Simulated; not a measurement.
# Neighbours in Rb, shell by shell

Rb, tetragonal, space group I4/mmm (No. 139), with a = 5.715 Å and c = 5.309 Å. The picture shows the structure after relaxing cell and atoms with PBEsol.

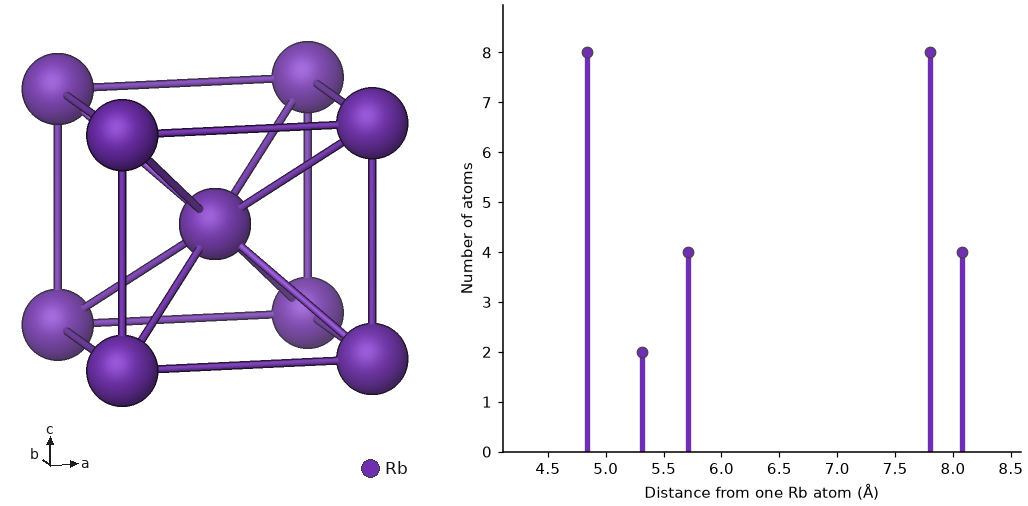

Counting outward from one Rb, the atoms come in shells: 8 Rb at 4.83 Å, 2 Rb at 5.31 Å, 4 Rb at 5.71 Å and 8 Rb at 7.80 Å. These are the distances at which a pair distribution function of the crystal peaks.

| distance (Å) | element | atoms |
| --- | --- | --- |
| 4.835 | Rb | 8 |
| 5.309 | Rb | 2 |
| 5.715 | Rb | 4 |
| 7.800 | Rb | 8 |
| 8.082 | Rb | 4 |

This is not the usual form of Rb, which has the space group Im3̄m.

Run time: 2.8 s on 4 threads of Arm Neoverse V2, shared host (cell relaxation, PBEsol, Rb, 1 atom, k-mesh 10×10×10, cutoff 420 eV).
